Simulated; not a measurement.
## Geometry relaxation of Li3TaO4 (part 1 of 2)

Li3TaO4 (I4mm, 8 atoms in the cell), computed with DFT PBEsol, scalar-relativistic, plane waves, PAW, no spin polarisation.

The structure derives from a Materials Project entry. It belongs to a series of runs on one base structure; here: the unstable mode frozen in at -0.15 Å, atoms relaxed.

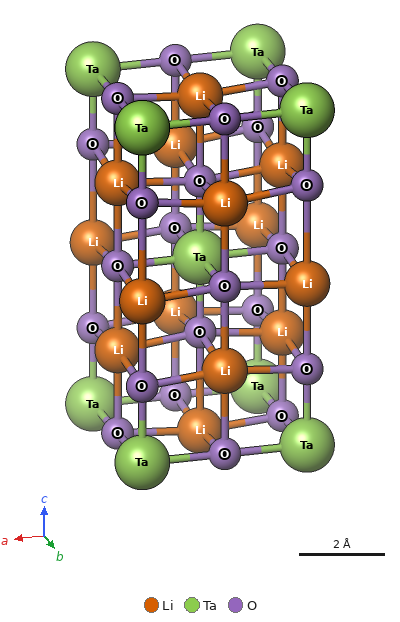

**Figure 1.** The input geometry (ball-and-stick view of the cell 2 times as large as that of the calculation, set on its symmetry axes, seen at an oblique angle). An atom can appear more than once, as a periodic image.

Input file:
```yaml
crystal:
  lattice:
    - [-2.0422644308, 2.0422644308, 4.252959294]
    - [2.0422644308, -2.0422644308, 4.252959294]
    - [2.0422644308, 2.0422644308, -4.252959294]
  atoms:
    - { symbol: Li, position: [0.4823652204, 0.4823652204, 0.0] }
    - { symbol: Li, position: [0.2485105727, 0.7485105727, 0.5] }
    - { symbol: Li, position: [0.7485105727, 0.2485105727, 0.5] }
    - { symbol: Ta, position: [0.0004338929, 0.0004338929, 0.0] }
    - { symbol: O, position: [0.0002202305, 0.5002202305, 0.5] }
    - { symbol: O, position: [0.7760563053, 0.7760563053, 0.0] }
    - { symbol: O, position: [0.5002202305, 0.0002202305, 0.5] }
    - { symbol: O, position: [0.2275376499, 0.2275376499, 0.0] }
basis:
  ecutwfc: 420
kpoints:
  mp_grid: { grid: [10, 10, 10] }
hamiltonian:
  xc: pbesol
scf:
  occupations: { method: gaussian, width: 0.05 }
output:
  forces: true
  stress: true
  eigenvalues: true
  write_density: true
  write_potential: true
  elf: true
  volumetric_format: npy
relax:
  adjacent_minimum: "off"
  f_tol: 0.01
  max_steps: 60
```

Hardware: 2 threads of AMD EPYC (Zen 5), 32 GiB of memory available, shared host.

Run as:
```bash
dft run input.yaml --threads 2 --pin off --max-ram 5120MiB --backend cpu --events-out ev --progress --plain --runs-dir out
```

Log:
```
Warning: output.stress: scf.convergence.dr2_threshold = 1e-7 eV (the SCF's general default) is looser than the 8e-10 eV advised for a printed stress (1e-10 eV for each atom of the cell: 8). What an SCF threshold leaves in a stress goes as its square root, and in the free energy as the threshold itself, and one threshold admits the most on a small cell: of the crystals measured, under no hybrid functional and no lock of the moments, on runs that ended without the residual-converged pass, on stresses that held no estimate of that error, the worst erred by over 100 MPa in a component at 1e-7 eV an atom and by under 5 at 1e-10. Every solve of this run answers to scf.convergence.dr2_threshold, and the tensor of one is reported: a single SCF on the reported geometry and on this run's grids (its basis.xc_grid and basis.ecutrho_ratio typed), with scf.convergence.dr2_threshold at 8e-10 eV or tighter, prints it and tightens no other solve. Else set scf.convergence.dr2_threshold to 8e-10 eV or tighter. The threshold is an SCF's pass mark: one that does not reach it within its budget of iterations ends unconverged, or closes short of it on a stop that the run arms, and scf.convergence.dr2_threshold's page says what that costs each kind of run
Engine: dft, x86_64-unknown-linux-gnu
Pseudopotentials: kind: paw
Pseudopotential: Li, paw, valence charge 3, recommended cutoff 420 eV (normal), Li.paw
Pseudopotential: Ta, paw, valence charge 13, recommended cutoff 420 eV (normal), Ta.paw
Pseudopotential: O, paw, valence charge 6, recommended cutoff 420 eV (normal), O.paw
Functional definition: PBEsol
  exchange = pbesol_x
  correlation = pbesol_c
Crystal: 8 atoms, lattice volume = 70.954 Å³
Basis set: ecut = 420 eV, 1363 PW (Γ), exchange–correlation on 72×72×72 points (8 copies of the dense FFT grid, shifted against one another)
Bands: 31, of which v1, the nominal top of the filled ones, is band 23 counted from 1 (22 counted from 0)
Symmetry: 8 space group operations
Space group: I4mm (ITA 107), of the structure as read, at distance tolerance 4.1e-5 Å
k-points: 102 of 1000 (time reversal used)
Non-local potential: Li, projectors of the file, l = 0: 3, l = 1: 2, l = 2: 1
Non-local potential: Ta, projectors of the file, l = 0: 3, l = 1: 2, l = 2: 2, l = 3: 1
Non-local potential: O, projectors of the file, l = 0: 2, l = 1: 2, l = 2: 1
PAW form: soft (Blöchl's): semilocal exchange-correlation on the pseudo side does not see the compensation charge
PAW frozen core: Ta, regenerated for the run's functional, and the local potential with it (the file was generated under x = pbe(κ = 0.804, μ = 0.2195149727645171), c = pbe(β = 0.06672455060314922))
PAW frozen core: O, regenerated for the run's functional, and the local potential with it (the file was generated under x = pbe(κ = 0.804, μ = 0.2195149727645171), c = pbe(β = 0.06672455060314922))
PAW one-centre angular grid: Li, 110 points (default); XC on 64 Gauss nodes
PAW one-centre angular grid: Ta, 590 points (default); XC on 64 Gauss nodes
PAW one-centre angular grid: O, 110 points (default); XC on 64 Gauss nodes
Initial density: superposition of atomic densities (neutral atoms: chi_scale 0, normalization atom), corrected by the library's trained network
Initial wavefunctions: pseudopotential atomic-orbital guess
Functional: x = pbesol(κ = 0.804, μ = 0.12345679012345678), c = pbesol(β = 0.046)
SCF iter   1: F=—  HF=-12668.656911 eV  |F-HF|=—  |Δ(HF+E_count)|=         —  Δρ=1.61e-2  dr2=1.47e-1  ethr=1.77e-3  ⟨swp⟩=6.2  Hψ=14460  notcnv=0  defer=29
preconditioner: auto → none  [insulator: Δε(μ)=1.431 eV  Ē_g=13.579 eV  σ=0.050 eV  W_gap=1.00  n_scr=14 (ndim 8)  ℏωp=24.9 eV  f_vac=0.000  D(μ)=0.00/eV (n_scr^D=0)  ε∞_Penn≈4.4]
SCF iter   2: F=—  HF=-12668.619291 eV  |F-HF|=—  |Δ(HF+E_count)|=   3.76e-2  Δρ=2.90e-3  dr2=7.14e-3  ethr=3.19e-4  ⟨swp⟩=2.3  Hψ=5425  notcnv=0  defer=290
SCF iter   3: F=—  HF=-12668.617481 eV  |F-HF|=—  |Δ(HF+E_count)|=   1.81e-3  Δρ=9.40e-4  dr2=6.68e-4  ethr=1.55e-5  ⟨swp⟩=2.3  Hψ=4263  notcnv=0  defer=290
SCF iter   4: F=—  HF=-12668.617408 eV  |F-HF|=—  |Δ(HF+E_count)|=   7.29e-5  Δρ=1.31e-4  dr2=6.29e-6  ethr=1.45e-6  ⟨swp⟩=2.3  Hψ=4118  notcnv=0  defer=290
iter 5 did not close the SCF: its close was put off for the readings that it lacked (scf_convergence_deferred on its scf_iter line)
SCF iter   5: F=-12668.617408 eV  HF=-12668.617408 eV  |F-HF|=2.56e-8  |Δ(HF+E_count)|=   8.34e-7  Δρ=1.37e-5  dr2=7.73e-8  ethr=1.37e-8  ⟨swp⟩=2.2  Hψ=4636  notcnv=0  defer=290
SCF iter   6: F=-12668.617408 eV  HF=-12668.617408 eV  |F-HF|=3.78e-9  |Δ(HF+E_count)|=   3.09e-9  Δρ=3.41e-6  dr2=6.61e-9  ethr=1.68e-10  ⟨swp⟩=11.5  Hψ=21109  notcnv=0
SCF 1 converged in 6 iterations: F = -12668.617408 eV  dr2 = 6.61e-9
  greatest PAW one-centre occupation: 1.000 electrons in one spin orbital (limit 2), on the Li atom at site 2 (counted from 0), in its partial waves of l = 0
relax step   1: F+E_penalty+E_count = -12668.61740843 eV  Δ(F+E_penalty+E_count) = +0.000e0 eV  max|allowed force component| = 8.087e-2 eV/Å  Δτ_max = 0.0000 Å  (6 SCF iters, dr2 threshold 2.50e-6 eV, accepted)
Initial density: handed on by an earlier stage of this run
Initial wavefunctions: those handed on with the density
iter 1 solved again at ethr=3.69e-7 eV; its pass at ethr=3.10e-3 eV (dr2=1.70e-4 eV) is discarded
SCF iter   1: F=—  HF=-12668.618257 eV  |F-HF|=—  |Δ(HF+E_count)|=         —  Δρ=6.05e-4  dr2=1.72e-4  ethr=3.69e-7  ⟨swp⟩=1.5  Hψ=8856  notcnv=0  defer=283
preconditioner: auto → none  [insulator: Δε(μ)=1.600 eV  Ē_g=13.677 eV  σ=0.050 eV  W_gap=1.00  n_scr=14 (ndim 8)  ℏωp=24.9 eV  f_vac=0.000  D(μ)=0.00/eV (n_scr^D=0)  ε∞_Penn≈4.3]
SCF iter   2: F=—  HF=-12668.618296 eV  |F-HF|=—  |Δ(HF+E_count)|=   3.88e-5  Δρ=2.49e-4  dr2=1.86e-5  ethr=3.69e-7  ⟨swp⟩=2.2  Hψ=4008  notcnv=0  defer=283
SCF iter   3: F=—  HF=-12668.618298 eV  |F-HF|=—  |Δ(HF+E_count)|=   1.49e-6  Δρ=5.70e-5  dr2=1.27e-6  ethr=4.04e-8  ⟨swp⟩=2.6  Hψ=4995  notcnv=0  defer=283
iter 4 did not close the SCF: its close was put off for the readings that it lacked (scf_convergence_deferred on its scf_iter line)
SCF iter   4: F=-12668.618298 eV  HF=-12668.618298 eV  |F-HF|=1.78e-8  |Δ(HF+E_count)|=   1.80e-7  Δρ=1.15e-5  dr2=2.96e-8  ethr=2.76e-9  ⟨swp⟩=2.0  Hψ=4551  notcnv=0  defer=283
iter 5 did not close the SCF: its close was put off for the readings that it lacked (scf_convergence_deferred on its scf_iter line)
SCF iter   5: F=-12668.618298 eV  HF=-12668.618298 eV  |F-HF|=3.69e-10  |Δ(HF+E_count)|=   2.13e-8  Δρ=1.79e-6  dr2=6.42e-10  ethr=6.43e-11  ⟨swp⟩=2.0  Hψ=3984  notcnv=0  defer=283
SCF iter   6: F=-12668.618298 eV  HF=-12668.618298 eV  |F-HF|=9.09e-12  |Δ(HF+E_count)|=  4.75e-10  Δρ=3.17e-7  dr2=3.41e-11  ethr=1.40e-12  ⟨swp⟩=9.4  Hψ=17638  notcnv=0
SCF 2 converged in 6 iterations: F = -12668.618298 eV  dr2 = 3.41e-11
  greatest PAW one-centre occupation: 1.000 electrons in one spin orbital (limit 2), on the Li atom at site 1 (counted from 0), in its partial waves of l = 0
relax step   2: F+E_penalty+E_count = -12668.61829788 eV  Δ(F+E_penalty+E_count) = -8.895e-4 eV  max|allowed force component| = 8.304e-2 eV/Å  Δτ_max = 0.0084 Å  (6 SCF iters, dr2 threshold 4.09e-7 eV, accepted)
SCF iter   1: F=—  HF=-12668.632115 eV  |F-HF|=—  |Δ(HF+E_count)|=         —  Δρ=1.01e-2  dr2=6.45e-2  ethr=1.12e-3  ⟨swp⟩=3.8  Hψ=8128  notcnv=0  defer=285
preconditioner: auto → none  [insulator: Δε(μ)=1.709 eV  Ē_g=13.709 eV  σ=0.050 eV  W_gap=1.00  n_scr=14 (ndim 8)  ℏωp=24.9 eV  f_vac=0.000  D(μ)=0.00/eV (n_scr^D=0)  ε∞_Penn≈4.3]
SCF iter   2: F=—  HF=-12668.619976 eV  |F-HF|=—  |Δ(HF+E_count)|=   1.21e-2  Δρ=3.81e-3  dr2=5.28e-3  ethr=1.40e-4  ⟨swp⟩=2.4  Hψ=5736  notcnv=0  defer=287
SCF iter   3: F=—  HF=-12668.620360 eV  |F-HF|=—  |Δ(HF+E_count)|=   3.84e-4  Δρ=1.10e-3  dr2=4.45e-4  ethr=1.15e-5  ⟨swp⟩=2.5  Hψ=5023  notcnv=0  defer=287
SCF iter   4: F=—  HF=-12668.620512 eV  |F-HF|=—  |Δ(HF+E_count)|=   1.52e-4  Δρ=1.83e-4  dr2=8.60e-6  ethr=9.67e-7  ⟨swp⟩=2.0  Hψ=5058  notcnv=0  defer=287
SCF iter   5: F=—  HF=-12668.620556 eV  |F-HF|=—  |Δ(HF+E_count)|=   4.38e-5  Δρ=3.31e-5  dr2=2.46e-7  ethr=1.87e-8  ⟨swp⟩=2.0  Hψ=5119  notcnv=0  defer=287
SCF iter   6: F=-12668.620556 eV  HF=-12668.620556 eV  |F-HF|=4.66e-9  |Δ(HF+E_count)|=   2.32e-7  Δρ=5.33e-6  dr2=8.19e-9  ethr=5.36e-10  ⟨swp⟩=12.1  Hψ=22303  notcnv=0
SCF 3 converged in 6 iterations: F = -12668.620556 eV  dr2 = 8.19e-9
relax step   3: F+E_penalty+E_count = -12668.62055620 eV  Δ(F+E_penalty+E_count) = -2.258e-3 eV  max|allowed force component| = 5.933e-1 eV/Å  Δτ_max = 0.1535 Å  (6 SCF iters, dr2 threshold 4.31e-7 eV, accepted)
SCF iter   1: F=—  HF=-12668.627592 eV  |F-HF|=—  |Δ(HF+E_count)|=         —  Δρ=2.61e-3  dr2=3.31e-3  ethr=8.31e-5  ⟨swp⟩=3.0  Hψ=7065  notcnv=0  defer=285
preconditioner: auto → none  [insulator: Δε(μ)=1.628 eV  Ē_g=13.677 eV  σ=0.050 eV  W_gap=1.00  n_scr=14 (ndim 8)  ℏωp=24.9 eV  f_vac=0.000  D(μ)=0.00/eV (n_scr^D=0)  ε∞_Penn≈4.3]
SCF iter   2: F=—  HF=-12668.626890 eV  |F-HF|=—  |Δ(HF+E_count)|=   7.02e-4  Δρ=1.11e-3  dr2=3.70e-4  ethr=7.19e-6  ⟨swp⟩=2.3  Hψ=5429  notcnv=0  defer=285
SCF iter   3: F=—  HF=-12668.626898 eV  |F-HF|=—  |Δ(HF+E_count)|=   8.44e-6  Δρ=2.61e-4  dr2=2.28e-5  ethr=8.05e-7  ⟨swp⟩=2.5  Hψ=4748  notcnv=0  defer=285
iter 4 did not close the SCF: its close was put off for the readings that it lacked (scf_convergence_deferred on its scf_iter line)
SCF iter   4: F=-12668.626903 eV  HF=-12668.626903 eV  |F-HF|=4.09e-7  |Δ(HF+E_count)|=   4.51e-6  Δρ=6.10e-5  dr2=8.55e-7  ethr=4.96e-8  ⟨swp⟩=2.0  Hψ=4545  notcnv=0  defer=285
iter 5 did not close the SCF: its close was put off for the readings that it lacked (scf_convergence_deferred on its scf_iter line)
SCF iter   5: F=-12668.626903 eV  HF=-12668.626903 eV  |F-HF|=3.85e-9  |Δ(HF+E_count)|=   5.22e-7  Δρ=9.85e-6  dr2=3.39e-8  ethr=1.86e-9  ⟨swp⟩=2.3  Hψ=4441  notcnv=0  defer=285
SCF iter   6: F=-12668.626903 eV  HF=-12668.626903 eV  |F-HF|=4.71e-10  |Δ(HF+E_count)|=   7.44e-9  Δρ=1.75e-6  dr2=1.31e-9  ethr=7.36e-11  ⟨swp⟩=12.0  Hψ=20326  notcnv=0
SCF 4 converged in 6 iterations: F = -12668.626903 eV  dr2 = 1.31e-9
relax step   4: F+E_penalty+E_count = -12668.62690350 eV  Δ(F+E_penalty+E_count) = -6.347e-3 eV  max|allowed force component| = 1.115e-1 eV/Å  Δτ_max = 0.0299 Å  (6 SCF iters, dr2 threshold 1.00e-4 eV, accepted)
SCF iter   1: F=—  HF=-12668.627232 eV  |F-HF|=—  |Δ(HF+E_count)|=         —  Δρ=3.82e-4  dr2=1.27e-4  ethr=1.47e-6  ⟨swp⟩=2.0  Hψ=6908  notcnv=0  defer=262
preconditioner: auto → none  [insulator: Δε(μ)=1.652 eV  Ē_g=13.686 eV  σ=0.050 eV  W_gap=1.00  n_scr=14 (ndim 8)  ℏωp=24.9 eV  f_vac=0.000  D(μ)=0.00/eV (n_scr^D=0)  ε∞_Penn≈4.3]
SCF iter   2: F=—  HF=-12668.627242 eV  |F-HF|=—  |Δ(HF+E_count)|=   9.89e-6  Δρ=1.42e-4  dr2=1.14e-5  ethr=2.77e-7  ⟨swp⟩=2.7  Hψ=5136  notcnv=0  defer=264
iter 3 did not close the SCF: its close was put off for the readings that it lacked (scf_convergence_deferred on its scf_iter line)
SCF iter   3: F=-12668.627240 eV  HF=-12668.627240 eV  |F-HF|=4.37e-8  |Δ(HF+E_count)|=   1.57e-6  Δρ=3.18e-5  dr2=2.76e-7  ethr=2.48e-8  ⟨swp⟩=2.4  Hψ=4284  notcnv=0  defer=264
iter 4 did not close the SCF: its close was put off for the readings that it lacked (scf_convergence_deferred on its scf_iter line)
SCF iter   4: F=-12668.627240 eV  HF=-12668.627240 eV  |F-HF|=6.76e-9  |Δ(HF+E_count)|=   9.99e-8  Δρ=8.14e-6  dr2=1.42e-8  ethr=6.00e-10  ⟨swp⟩=2.1  Hψ=4330  notcnv=0  defer=264
iter 5 did not close the SCF: its close was put off for the readings that it lacked (scf_convergence_deferred on its scf_iter line)
SCF iter   5: F=-12668.627240 eV  HF=-12668.627240 eV  |F-HF|=1.27e-10  |Δ(HF+E_count)|=   9.77e-9  Δρ=1.83e-6  dr2=1.06e-9  ethr=3.09e-11  ⟨swp⟩=2.0  Hψ=4525  notcnv=0  defer=264
SCF iter   6: F=-12668.627240 eV  HF=-12668.627240 eV  |F-HF|=9.09e-12  |Δ(HF+E_count)|=  2.33e-10  Δρ=2.96e-7  dr2=3.63e-11  ethr=2.30e-12  ⟨swp⟩=9.4  Hψ=18050  notcnv=0
SCF 5 converged in 6 iterations: F = -12668.627240 eV  dr2 = 3.63e-11
relax step   5: F+E_penalty+E_count = -12668.62724038 eV  Δ(F+E_penalty+E_count) = -3.369e-4 eV  max|allowed force component| = 1.443e-2 eV/Å  Δτ_max = 0.0039 Å  (6 SCF iters, dr2 threshold 7.78e-7 eV, accepted)
SCF iter   1: F=—  HF=-12668.627203 eV  |F-HF|=—  |Δ(HF+E_count)|=         —  Δρ=7.73e-5  dr2=6.70e-6  ethr=1.18e-7  ⟨swp⟩=2.0  Hψ=5976  notcnv=0
preconditioner: auto → none  [insulator: Δε(μ)=1.655 eV  Ē_g=13.686 eV  σ=0.050 eV  W_gap=1.00  n_scr=14 (ndim 8)  ℏωp=24.9 eV  f_vac=0.000  D(μ)=0.00/eV (n_scr^D=0)  ε∞_Penn≈4.3]
SCF iter   2: F=—  HF=-12668.627247 eV  |F-HF|=—  |Δ(HF+E_count)|=   4.48e-5  Δρ=2.74e-5  dr2=3.05e-7  ethr=1.46e-8  ⟨swp⟩=2.0  Hψ=5155  notcnv=0
iter 3 did not close the SCF: its close was put off for the readings that it lacked (scf_convergence_deferred on its scf_iter line)
SCF iter   3: F=-12668.627247 eV  HF=-12668.627247 eV  |F-HF|=5.86e-9  |Δ(HF+E_count)|=   1.24e-8  Δρ=1.02e-5  dr2=3.85e-8  ethr=6.64e-10  ⟨swp⟩=2.8  Hψ=4926  notcnv=0
iter 4 did not close the SCF: its close was put off for the readings that it lacked (scf_convergence_deferred on its scf_iter line)
SCF iter   4: F=-12668.627247 eV  HF=-12668.627247 eV  |F-HF|=5.93e-10  |Δ(HF+E_count)|=   1.19e-8  Δρ=1.55e-6  dr2=6.48e-10  ethr=8.38e-11  ⟨swp⟩=2.8  Hψ=4882  notcnv=0
iter 5 did not close the SCF: its close was put off for the readings that it lacked (scf_convergence_deferred on its scf_iter line)
SCF iter   5: F=-12668.627247 eV  HF=-12668.627247 eV  |F-HF|=1.82e-12  |Δ(HF+E_count)|=  6.71e-10  Δρ=2.42e-7  dr2=1.96e-11  ethr=1.41e-12  ⟨swp⟩=2.5  Hψ=4819  notcnv=0
SCF iter   6: F=-12668.627247 eV  HF=-12668.627247 eV  |F-HF|=0.00e0  |Δ(HF+E_count)|=  5.46e-12  Δρ=5.83e-8  dr2=1.56e-12  ethr=1.00e-12  ⟨swp⟩=7.8  Hψ=14902  notcnv=0
SCF 6 converged in 6 iterations: F = -12668.627247 eV  dr2 = 1.56e-12
relax step   6: F+E_penalty+E_count = -12668.62724742 eV  Δ(F+E_penalty+E_count) = -7.040e-6 eV  max|allowed force component| = 2.988e-4 eV/Å  Δτ_max = 0.0008 Å  (6 SCF iters, accepted)
```

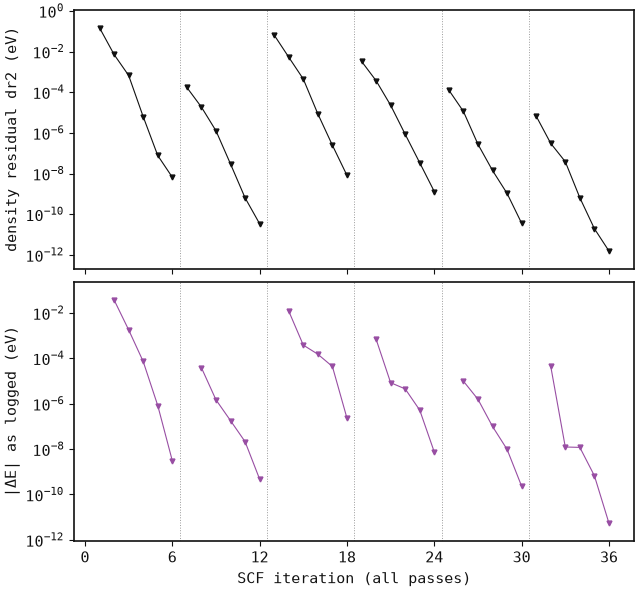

**Figure 2.** Convergence of the self-consistent field: density residual dr2 and size of the energy change against the SCF iteration. The dotted lines part the SCF passes of the relaxation: geometry steps, rejected trials and re-solves on a re-selected basis. The 6 passes take 6 iterations each, 36 in all.

Timing: the PBEsol relaxation behind this (8 atoms in its input) needed 25 s on 2 threads of AMD EPYC 9R45 (Zen 5). The machine was shared, and the program was a development build.
